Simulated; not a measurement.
Single-point calculation, with input and output: Bi2Te3

- system: Bi2Te3 (R-3m, 5 atoms in the cell)
- method: DFT PBE, scalar-relativistic, plane waves, PAW, no spin polarisation

The structure derives from an entry of the Crystallography Open Database. It belongs to a series of runs on one base structure; here: strain +0.000 along x and y, -0.050 along z, atoms carried along. Figures and captions count atoms from 1; the log counts them from 0 in places.

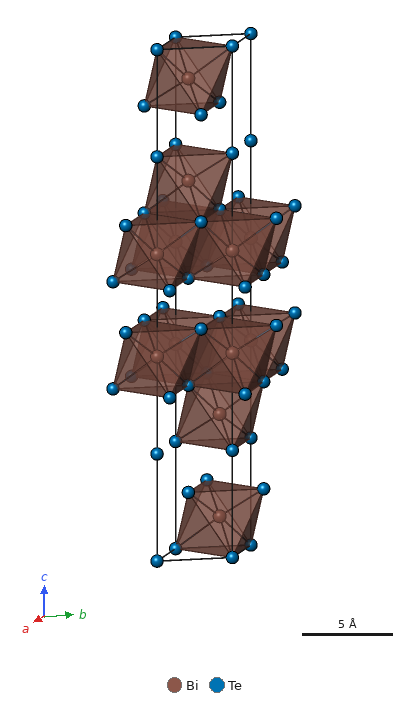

Fig. 1: The input geometry (polyhedral view of the cell 3 times as large as that of the calculation, set on its symmetry axes, seen slightly off an axis; polyhedra are completed across the faces of the cell). An atom can appear more than once, as a periodic image.

## Key numbers

- outcome: converged
- space group (tolerance 0.01 Å): R-3m (166)
- electrons treated: 78
- free energy: −45733.9006 eV
- Fermi energy: 10.130 eV
- gap on the k-point mesh: 0.11 eV
- pressure: 5.19 GPa
- largest force (length of the vector): 0.374 eV/Å
- hardware: 1 thread of Arm Neoverse V2, 24 GiB of memory available, shared host
- wall time: 1.7 min
- peak memory: 1 GiB

Spin–orbit coupling is left out, which matters for Bi. The cell is under a pressure of 5.2 GPa at this level, so it is not at its equilibrium volume.

## The input
```yaml
crystal:
  lattice:
    - [2.1930005584, 1.2661294627, 9.6573865]
    - [-2.1930005584, 1.2661294627, 9.6573865]
    - [0.0, -2.5322589254, 9.6573865]
  atoms:
    - { symbol: Bi, position: [0.4, 0.4, 0.4] }
    - { symbol: Bi, position: [0.6, 0.6, 0.6] }
    - { symbol: Te, position: [0.0, 0.0, 0.0] }
    - { symbol: Te, position: [0.2095, 0.2095, 0.2095] }
    - { symbol: Te, position: [0.7905, 0.7905, 0.7905] }
basis:
  ecutwfc: 420
kpoints:
  mp_grid: { grid: [12, 12, 12] }
hamiltonian:
  xc: pbe
scf:
  occupations: { method: gaussian, width: 0.03 }
output:
  forces: true
  stress: true
  eigenvalues: true
  write_density: true
  write_potential: true
  elf: true
  volumetric_format: npy
```

Run as:
```bash
dft run input.yaml --threads 1 --pin off --max-ram 2560MiB --backend cpu --events-out ev --progress --plain --runs-dir out
```

## Output
```
basis.fft_grid_basis auto: the FFT boxes are laid along the combinations [[1, -1, 0], [0, 1, 0], [0, -1, 1]] of the cell's own vectors, 4.386, 9.984 and 4.386 Å long. The dense box has 30×72×30 points. Along the cell's own vectors, as sized, it would have 72×72×72, 5.76 times as many. Of the 12 symmetry operations that the crystal satisfies within crystal.symmetry.tolerance (time reversal apart; of a slab, those that keep its plane) the dense box along the cell's own vectors carries 12, and the one as laid loses 8 of those. basis.fft_grid_basis: typed keeps the cell's own vectors: state it where this run's energies or levels are differenced outside the engine with another run's, or held beside a run that keeps those vectors. Those combinations have planes normal to reciprocal vector 3, as the cell's own vectors have. Each planar average written beside output.write_density, output.write_potential has a row for each plane of the box: 30. The volumetric files lie along those combinations, not along the cell's own vectors: a cube or XSF file states them, and fields.json those of NumPy files.
Engine: dft, aarch64-unknown-linux-gnu
Pseudopotentials: kind: paw
Pseudopotential: Bi, paw, valence charge 15, recommended cutoff 420 eV (normal), Bi.paw
Pseudopotential: Te, paw, valence charge 16, recommended cutoff 420 eV (normal), Te.paw
Functional definition: PBE
  parameter kappa = 0.804
  parameter beta = 0.06672455060314922
  exchange = pbe_x(kappa = kappa, mu = beta*pi^2/3)
  correlation = pbe_c(beta = beta)
Crystal: 5 atoms, lattice volume = 160.890 Å³
Basis set: ecut = 420 eV, 3189 PW (Γ), FFT grids on a1−a2, a2, −a2+a3, exchange–correlation on 60×144×60 points (8 copies of the dense FFT grid, shifted against one another)
Bands: 47, of which v1, the nominal top of the filled ones, is band 39 counted from 1 (38 counted from 0)
Symmetry: 12 space group operations
Space group: R-3m (ITA 166), of the structure as read, at distance tolerance 5.4e-5 Å
k-points: 189 of 1728
Non-local potential: Bi, projectors of the file, l = 0: 2, l = 1: 2, l = 2: 2, l = 3: 2
Non-local potential: Te, projectors of the file, l = 0: 2, l = 1: 2, l = 2: 2, l = 3: 2
PAW form: soft (Blöchl's): semilocal exchange-correlation on the pseudo side does not see the compensation charge
PAW one-centre angular grid: Bi, 590 points (default); XC on 64 Gauss nodes
PAW one-centre angular grid: Te, 590 points (default); XC on 64 Gauss nodes
Initial density: superposition of atomic densities (neutral atoms: chi_scale 0, normalization atom), corrected by the library's trained network
Initial wavefunctions: pseudopotential atomic-orbital guess
Functional: x = pbe(κ = 0.804, μ = 0.2195149727645171), c = pbe(β = 0.06672455060314922)
SCF iter   1: F=—  HF=-45733.903642 eV  |F-HF|=—  |Δ(HF+E_count)|=         —  Δρ=1.03e-3  dr2=3.00e-3  ethr=1.77e-3  ⟨swp⟩=9.3  Hψ=39059  notcnv=0  defer=38
preconditioner: auto → Resta (q_TF=auto, 2.418 Å⁻¹)  ε∞=4.2  [insulator: Δε(μ)=0.113 eV  Ē_g=8.668 eV  σ=0.030 eV  W_gap=0.99  n_scr=42 (ndim 8)  ℏωp=15.5 eV  f_vac=0.012  D(μ)=0.00/eV (n_scr^D=0)  ε∞_Penn≈4.2]
SCF iter   2: F=—  HF=-45733.900432 eV  |F-HF|=—  |Δ(HF+E_count)|=   3.21e-3  Δρ=5.46e-4  dr2=6.42e-4  ethr=3.84e-6  ⟨swp⟩=2.9  Hψ=19016  notcnv=0  defer=328
SCF iter   3: F=—  HF=-45733.900562 eV  |F-HF|=—  |Δ(HF+E_count)|=   1.30e-4  Δρ=2.63e-4  dr2=1.47e-4  ethr=8.23e-7  ⟨swp⟩=2.8  Hψ=13086  notcnv=0  defer=328
SCF iter   4: F=—  HF=-45733.900635 eV  |F-HF|=—  |Δ(HF+E_count)|=   7.22e-5  Δρ=8.31e-5  dr2=2.11e-5  ethr=1.89e-7  ⟨swp⟩=2.0  Hψ=10544  notcnv=0  defer=328
SCF iter   5: F=—  HF=-45733.900643 eV  |F-HF|=—  |Δ(HF+E_count)|=   8.09e-6  Δρ=3.90e-5  dr2=3.29e-6  ethr=2.71e-8  ⟨swp⟩=2.7  Hψ=12601  notcnv=0  defer=328
SCF iter   6: F=—  HF=-45733.900644 eV  |F-HF|=—  |Δ(HF+E_count)|=   1.81e-6  Δρ=8.15e-6  dr2=1.12e-7  ethr=4.22e-9  ⟨swp⟩=2.9  Hψ=15512  notcnv=0  defer=328
SCF iter   7: F=-45733.900645 eV  HF=-45733.900645 eV  |F-HF|=1.35e-9  |Δ(HF+E_count)|=   1.80e-7  Δρ=2.35e-6  dr2=9.65e-9  ethr=1.28e-10  ⟨swp⟩=15.9  Hψ=70494  notcnv=0
SCF 1 converged in 7 iterations: F = -45733.900645 eV  dr2 = 9.65e-9
  greatest PAW one-centre occupation: 0.998 electrons in one spin orbital (limit 2), on the Te atom at site 4 (counted from 0), in its partial waves of l = 2
SCF converged after 7 iterations
Free energy (F): -45733.900645 eV
Harris-Foulkes:  -45733.900645 eV  (|F-HF|=1.35e-9)
Internal energy: -45733.900644 eV  (E = F + TS)
E sigma→0 (E₀):  -45733.900644 eV
Entropy (-TS):   -0.000001 eV (-0.000 meV/atom)
Fermi energy:    10.130269 eV
--- Per-component energies (eV) ---
  E_band       = -936.302615
  E_kinetic    = 1148.485027
  E_local      = -6655.778355  (includes V_loc(G=0)·N_el)
  E_nonlocal   = 191.857346
  E_hartree    = 3347.426996
  E_xc         = -678.593595
  E_vxc        = -604.751120  (∫ρ·V_xc dr)
  E_paw        = -35312.314376  (= ΣΔE_a)
  E_vpaw       = -1710.968412  (= ΣTr[D̂ρ^β])
  E_aug_tail   = -0.001406  (compensation charges beyond the density's cutoff)
  E_ewald      = -7774.982282
  E_smearing   = -0.000001  (= −TS)
  E_closure    = 0.000000  (closes the sum)
  Σ components = -45733.900645   (vs F -45733.900645, Δ=0.00e0)
--- Forces (eV/Å), atoms counted from 1 ---
  atom   1  Bi     0.00000000    -0.00000000    -0.07803775
  atom   2  Bi    -0.00000000     0.00000000     0.07803775
  atom   3  Te    -0.00000000     0.00000000     0.00000000
  atom   4  Te     0.00000000    -0.00000000    -0.37371996
  atom   5  Te    -0.00000000     0.00000000     0.37371996
  max |Σ_I F_I| component: 1.11e-16 eV/Å
--- Stress (GPa, compression-positive) ---
        4.678479       0.000000       0.000000
        0.000000       4.678479      -0.000000
        0.000000      -0.000000       6.199692
  P = ⅓ Tr σ = 5.1856 GPa (51.856 kbar)
--- Band table (eV; the first three rows and the last of 189) ---
  k-point 0: bands = ["-26.6685", "-26.6685", "-26.6641", "-26.6641", "-26.6570", "-26.6570", "-26.6540", "-26.6526", "-26.6526", "-26.6507", "-26.5580", "-26.5567", "-26.5567", "-26.5364", "-26.5364", "-13.1198", "-13.1198", "-13.1169", "-13.1169", "-13.1082", "-13.1067", "-13.1034", "-13.1034", "-13.1008", "-13.1008", "-3.5861", "-2.7087", "-1.5168", "1.3334", "1.7971", "7.7834", "8.0581", "8.0581", "8.1111", "8.1122", "8.1122", "9.0194", "9.0194", "10.0774", "10.1831", "10.5568", "10.5568", "11.9699", "12.3286", "12.3286", "15.0494", "15.3540"]
  k-point 1: bands = ["-26.6685", "-26.6684", "-26.6641", "-26.6640", "-26.6571", "-26.6571", "-26.6538", "-26.6528", "-26.6525", "-26.6505", "-26.5580", "-26.5567", "-26.5567", "-26.5364", "-26.5363", "-13.1207", "-13.1192", "-13.1176", "-13.1163", "-13.1077", "-13.1063", "-13.1036", "-13.1032", "-13.1010", "-13.1005", "-3.5226", "-2.6559", "-1.4702", "1.2649", "1.7318", "7.1882", "7.4160", "7.6967", "8.2483", "8.3790", "8.5538", "8.7664", "8.9240", "9.4291", "10.7787", "10.9386", "11.3695", "12.0547", "12.0770", "12.2553", "14.7241", "14.9975"]
  k-point 2: bands = ["-26.6683", "-26.6681", "-26.6641", "-26.6636", "-26.6574", "-26.6573", "-26.6535", "-26.6534", "-26.6524", "-26.6503", "-26.5579", "-26.5568", "-26.5567", "-26.5364", "-26.5361", "-13.1233", "-13.1198", "-13.1179", "-13.1150", "-13.1067", "-13.1053", "-13.1034", "-13.1022", "-13.1014", "-13.0996", "-3.3335", "-2.5017", "-1.3353", "1.0323", "1.5457", "6.6300", "6.7050", "7.3192", "7.3505", "8.0780", "8.4611", "8.8021", "9.1912", "9.6085", "11.3490", "11.3828", "11.5865", "12.0299", "12.1609", "13.0182", "14.0542", "14.9410"]
  k-point 188: bands = ["-26.6685", "-26.6685", "-26.6641", "-26.6641", "-26.6570", "-26.6570", "-26.6540", "-26.6526", "-26.6526", "-26.6507", "-26.5580", "-26.5567", "-26.5567", "-26.5364", "-26.5364", "-13.1198", "-13.1198", "-13.1169", "-13.1169", "-13.1080", "-13.1069", "-13.1034", "-13.1034", "-13.1008", "-13.1008", "-3.4149", "-3.0991", "-0.9021", "0.3041", "2.5306", "7.3869", "7.9473", "7.9473", "8.4232", "8.4380", "8.4380", "8.6516", "8.6516", "9.6673", "10.8093", "11.1698", "11.1698", "11.6821", "11.7199", "11.7199", "14.8791", "15.3870"]
```

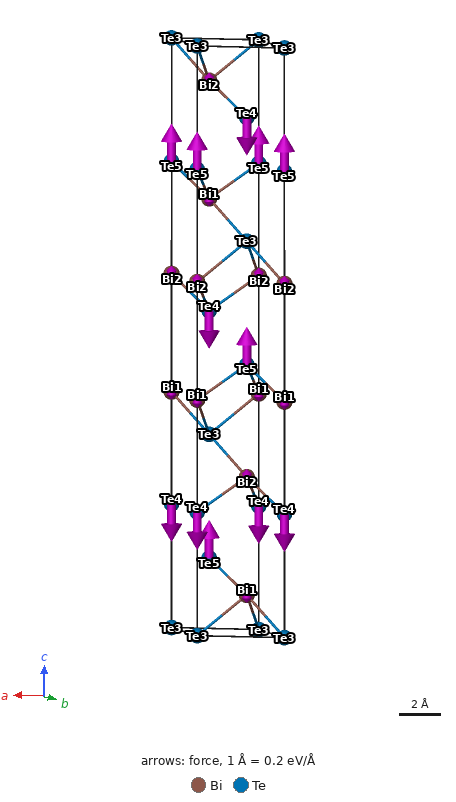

Fig. 2: Forces on the atoms as pink arrows (ball-and-stick view of the cell 3 times as large as that of the calculation, set on its symmetry axes, seen at an oblique angle; atoms are numbered from 1 in the order of the input). The largest act on Te4, Te5 (0.37 eV/Å). The geometry is not a stationary point of this energy.

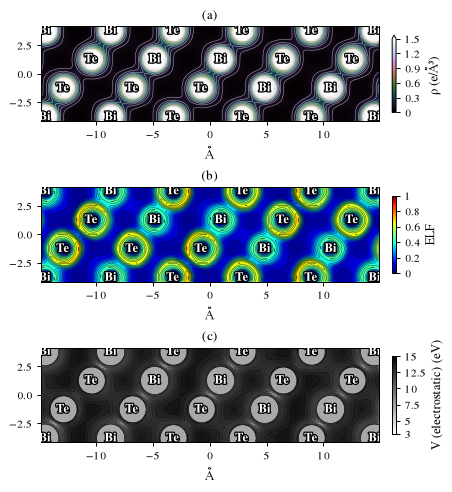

Fig. 3: (a) valence electron density; (b) ELF; (c) electrostatic potential (local pseudopotential plus Hartree) felt by an electron on the (110) plane of the conventional cell. Grey discs, where drawn, cover atomic cores. The section cuts through Bi and Te sites. Bi–Te (3.03 Å): ρ at the midpoint is about 0.31 e/Å³; the ELF peaks at about 0.65 in the valence shell of Te, 1.3 Å from its nucleus, and drops to about 0.35 between the two atoms. Bi–Te (3.18 Å): ρ at the midpoint is about 0.23 e/Å³; the ELF peaks at about 0.65 in the valence shell of Te, 1.2 Å from its nucleus, and drops to about 0.35 between the two atoms. Away from the nuclei the density in this plane falls to 0.01 e/Å³ at its lowest. The strong features right at Bi lie inside the PAW spheres (semicore, d or f shells) and say nothing about bonding. Outside the cores the potential energy rises away from the atoms and is highest about 2.8 Å from the nearest atoms; outside the discs it spans about 10 eV, and its zero is arbitrary. Core electrons are frozen (PAW), so the fields are smoothed inside the atomic spheres.

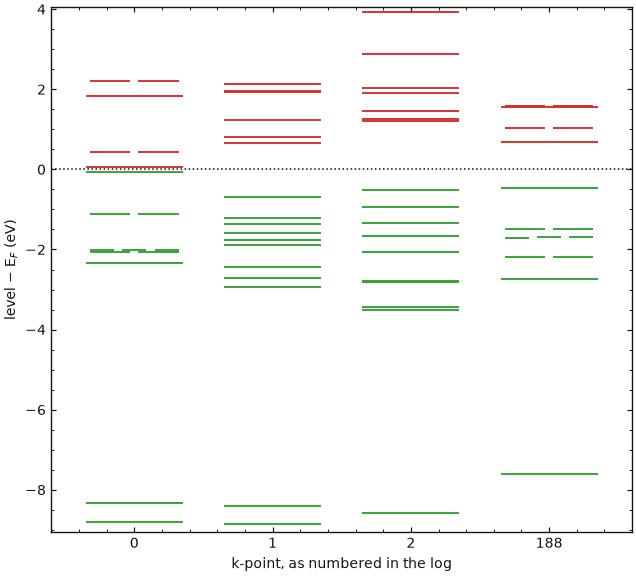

Fig. 4: Kohn–Sham levels near the Fermi level (dotted) at the few k-points that the log prints; levels within 0.02 eV of each other stand side by side. Among these points the highest filled and lowest empty levels are 0.11 eV apart, which is the gap on the mesh.
